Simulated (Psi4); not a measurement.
**AlCl (aluminium monochloride): CAM-B3LYP/cc-pVDZ-DK (DKH3, density fitting)**

What is the adiabatic ionisation energy of AlCl (aluminium monochloride) at CAM-B3LYP/cc-pVDZ-DK (DKH3, density fitting)? 

Program for the calculation: Psi4 1.11.

1 further run of the same task is left out (set aside as unsound or not needed).

**What is known from experiment.**

For the free AlCl molecule, ultraviolet absorption in laser-ablated gas cooled by helium puts the A¹Π(v′=0) ← X¹Σ⁺(v=0) Q branch of Al³⁵Cl, a peak of overlapping lines, at 38237.4877 ± 0.0005 cm⁻¹ [1]. Laser-induced fluorescence in a cryogenic buffer-gas beam used the same Q transitions, at a nominal wavelength of 261.5 nm [2]. A Dunham fit to the absorption data, which cover only the 0–0 and 1–1 bands, gives a minimum-to-minimum energy Tₑ of 38253.22 ± 0.02 cm⁻¹ [1]. The Q-branch peak lies about 16 cm⁻¹ below this, chiefly because the zero-point energy is smaller in the A state.

For the A state, the fit gives harmonic frequencies ωₑ of 452.54 ± 0.05 cm⁻¹ (Al³⁵Cl) and 447.19 ± 0.05 cm⁻¹ (Al³⁷Cl) [1]; anharmonicity puts the fundamentals about 11 cm⁻¹ lower. The rotational constants Bₑ are 0.24535 ± 0.00002 and 0.23958 ± 0.00002 cm⁻¹, respectively [1]. The equilibrium bond length is reported as 2.1220 Å [1], but Bₑ implies a bond about 0.002 Å longer, so the third decimal is doubtful.

For the a³Π₁ state, two experimental Tₑ values quoted from earlier work are 24593.84 and 24855.46 cm⁻¹ [1]. Their difference is close to the zero-point energy of the triplet state, so the higher value may refer to its v=0 level, counted from the ground-state minimum, rather than to its own minimum. The same two experiments give a³Π₁–a³Π₀ splittings of 65.84 and 62.36 cm⁻¹, and a³Π₂–a³Π₁ splittings of 64.16 and 64.29 cm⁻¹ [1]; the spread is thus much larger for the lower interval.

Sources

[1] "Spectroscopy on the $A^1\Pi \leftarrow X^1\Sigma^+$ Transition of Buffer-Gas Cooled AlCl" (2021, arXiv:2105.01211)
[2] "Low Duty Cycle Pulsed UV Technique for Spectroscopy of Aluminum Monochloride" (2024, arXiv:2406.03483)

The runs below aren't set against these values.

### 1 The molecule

AlCl has 2 atoms, charge 0, and is taken as a singlet. As SMILES, `[Al][Cl]`. Geometry: the measured bond length. The run starts from this shape.

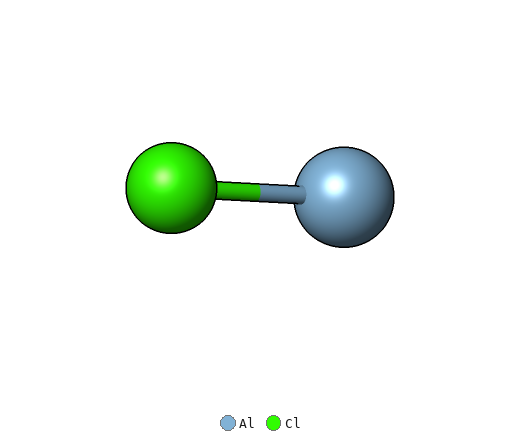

Viewed from a chosen angle; aluminium light blue, chlorine green.

### 2 A structure relaxation at CAM-B3LYP/cc-pVDZ-DK (DKH3, density fitting)

File input.dat:

```
memory 1600 MB

molecule {
  0 1
  Al
  Cl 1 2.130113
  units angstrom
}

set globals {
  basis cc-pVDZ-DK
  scf_type disk_df
  geom_maxiter 50
  g_convergence gau_loose
  basis_guess STO-3G
  relativistic dkh
  dkh_order 3
}

energy_value, wavefunction = opt('cam-b3lyp', return_wfn=True)
```

Launch:

```
$ psi4 input.dat output.dat -n 1
```

output.dat:

```text
[...]
  Running in c2v symmetry.
[...]
  Nuclear repulsion =   54.902328448335837
[...]
  Multiplicity = 1
[...]
  Nalpha       = 15
  Nbeta        = 15
[...]
    Number of basis functions: 18
[...]
   @DF-RKS iter   1:  -696.09141795078096   -8.68844e-01   1.31746e-02 DIIS/ADIIS
[...]
   @DF-RKS iter   9:  -704.56659662467928   -5.68434e-13   3.27806e-09 DIIS
[...]
    Orbital Energies [Eh]
    ---------------------
    Doubly Occupied:
       1A1  -101.936706     2A1   -56.277246     3A1    -9.564692
       4A1    -7.261749     1B1    -7.259499     1B2    -7.259499
       5A1    -4.263315     2B1    -2.798240     2B2    -2.798240
       6A1    -2.794842     7A1    -0.877889     8A1    -0.463605
       3B1    -0.379128     3B2    -0.379128     9A1    -0.302736
[...]
  @DF-RKS Final Energy:  -704.56659662467928
   => Energetics <=
    Nuclear Repulsion Energy =             53.7012564165798878
    One-Electron Energy =               -1082.3821646869448614
    Two-Electron Energy =                 360.1016526788216652
    DFT Exchange-Correlation Energy =     -35.9873410331359551
    Empirical Dispersion Energy =           0.0000000000000000
    VV10 Nonlocal Energy =                  0.0000000000000000
    Total Energy =                       -704.5665966246793914
[...]
 Multipole Moments:
 ------------------------------------------------------------------------------------
     Multipole            Electronic (a.u.)      Nuclear  (a.u.)        Total (a.u.)
 ------------------------------------------------------------------------------------
 L = 1.  Multiply by 2.5417464519 to convert [e a0] to [Debye]
 Dipole X            :          0.0000000            0.0000000            0.0000000
 Dipole Y            :          0.0000000            0.0000000            0.0000000
 Dipole Z            :         -0.9822852            0.2717695           -0.7105158
 Magnitude           :                                                    0.7105158
[...]
    Final optimized geometry and variables:
    Molecular point group: c2v
    Full point group: C_inf_v
    Geometry (in Angstrom), charge = 0, multiplicity = 1:
    AL
    CL            1    2.178433
    Psi4 run time: 0:00:18.10
[...]
```

Standard output:

```text
Optimizer: Optimization complete!
```

It took 20 s on 1 thread of Intel Xeon 6975P-C (Granite Rapids), shared host; peak memory 0.33 GiB.

Steps, from the record of the run:

```tsv
step	energy from the first frame kept (eV)	largest force (eV/Å)
0	0.0000	0.6714
1	-0.0137	0.2577
2	-0.0163	0.0247
```

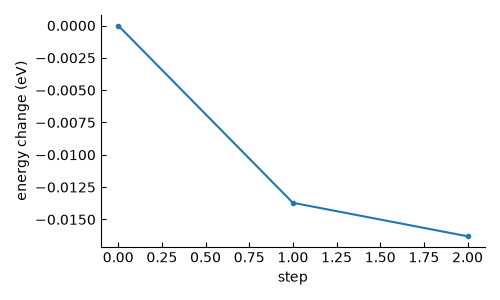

Energy along the run.

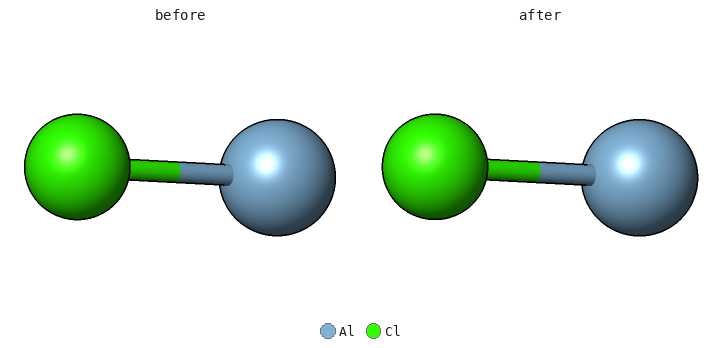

Before and after, at one scale.

After the run. Bond lengths: Al1–Cl2 2.178 Å.

### 3 The doublet cation

File calc.inp:

```
memory 1.6 GB

molecule molecule1 {
  1 2
  Al     0.000000     0.000000     0.000000
  Cl     0.000000     0.000000     2.130113
}

set {
  reference     uks
  scf_type      disk_df
  geom_maxiter  50
  g_convergence gau_loose
  relativistic  dkh
  dkh_order     3
}

optimize("cam-b3lyp/cc-pVDZ-DK")
```

Launch:

```
$ psi4 calc.inp calc.out -n 1
```

calc.out:

```text
[...]
  Running in c2v symmetry.
[...]
  Nuclear repulsion =   54.902328448335837
[...]
  Multiplicity = 2
[...]
  Nalpha       = 15
  Nbeta        = 14
[...]
    Number of basis functions: 36
[...]
   @DF-UKS iter   1:  -704.17194725841478   -4.34054e-02   1.08378e-02 DIIS/ADIIS
[...]
   @DF-UKS iter  11:  -704.22341928355240   -2.27374e-13   4.82342e-09 DIIS
[...]
   @S^2 Observed:                7.529975864E-01
[...]
    Orbital Energies [Eh]
    ---------------------
    Alpha Occupied:
       1A1  -102.204244     2A1   -56.609975     3A1    -9.831798
       4A1    -7.533427     1B2    -7.524765     1B1    -7.524765
       5A1    -4.590533     2B2    -3.125138     2B1    -3.125138
       6A1    -3.123535     7A1    -1.146248     8A1    -0.737406
       3B1    -0.629321     3B2    -0.629321     9A1    -0.591651
    Alpha Virtual:
       4B1    -0.264296     4B2    -0.264296    10A1    -0.160705
      11A1    -0.022018     5B2     0.028992     5B1     0.028992
      12A1     0.037521     1A2     0.056334    13A1     0.056335
       6B1     0.074362     6B2     0.074362    14A1     0.164109
[...]
  @DF-UKS Final Energy:  -704.22341928355240
   => Energetics <=
    Nuclear Repulsion Energy =             56.8082993806754999
    One-Electron Energy =               -1080.0577649890308294
    Two-Electron Energy =                 354.8677349067467048
    DFT Exchange-Correlation Energy =     -35.8416885819438633
    Empirical Dispersion Energy =           0.0000000000000000
    VV10 Nonlocal Energy =                  0.0000000000000000
    Total Energy =                       -704.2234192835525164
[...]
 Multipole Moments:
 ------------------------------------------------------------------------------------
     Multipole            Electronic (a.u.)      Nuclear  (a.u.)        Total (a.u.)
 ------------------------------------------------------------------------------------
 L = 1.  Multiply by 2.5417464519 to convert [e a0] to [Debye]
 Dipole X            :          0.0000000            0.0000000            0.0000000
 Dipole Y            :          0.0000000            0.0000000            0.0000000
 Dipole Z            :         -2.3160732           -0.0018052           -2.3178784
 Magnitude           :                                                    2.3178784
[...]
    Final optimized geometry and variables:
    Molecular point group: c2v
    Full point group: C_inf_v
    Geometry (in Angstrom), charge = 1, multiplicity = 2:
    AL           0.000000000000     0.000000000000    -1.166980459920
    CL           0.000000000000     0.000000000000     0.892343264296
    Psi4 run time: 0:00:26.48
[...]
```

On the terminal:

```text
Optimizer: Optimization complete!
```

Run time: 28 s. Hardware: 1 thread of Intel Xeon 6975P-C (Granite Rapids), shared host; peak memory 0.41 GiB.

Steps, from the record of the run:

```tsv
step	energy from the first frame kept (eV)	largest force (eV/Å)
0	0.0000	1.0825
1	-0.0363	0.4062
2	-0.0410	0.0858
3	-0.0412	0.0162
```

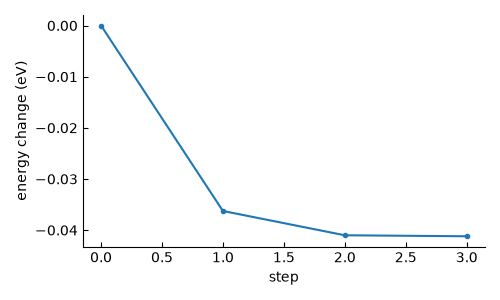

Energy along the run.

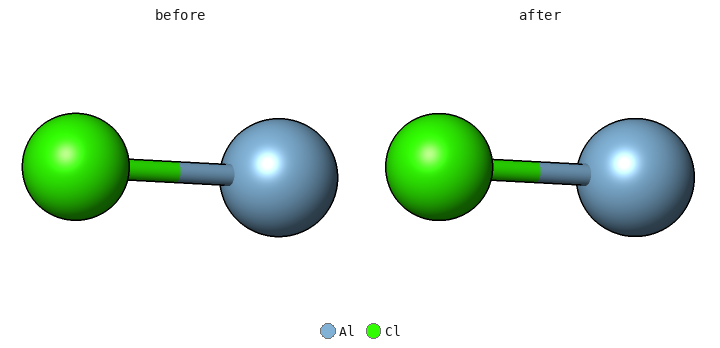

Before and after, at one scale.

After the run. Bond lengths: Al1–Cl2 2.059 Å.

### 4 Outcome

Level: CAM-B3LYP/cc-pVDZ-DK (DKH3, density fitting).

| quantity | value |
| --- | --- |
| singlet AlCl: total energy at the end | -704.56660 Eh |
| singlet AlCl: dipole moment | 1.81 D |
| singlet AlCl: bond length | 2.178 Å |
| doublet cation: total energy at the end | -704.22342 Eh |
| doublet cation: bond length | 2.059 Å |
| doublet cation: ⟨S²⟩ | 0.753 |
| adiabatic ionisation energy (to the doublet cation, no zero-point term) | 9.338 eV |

In words: The adiabatic ionisation energy (to the doublet cation, no zero-point term) is 9.34 eV (215 kcal/mol). The optimisation (singlet AlCl) took 3 steps and changed the energy by -0.016 eV. The optimisation (doublet cation) took 4 steps and changed the energy by -0.041 eV.
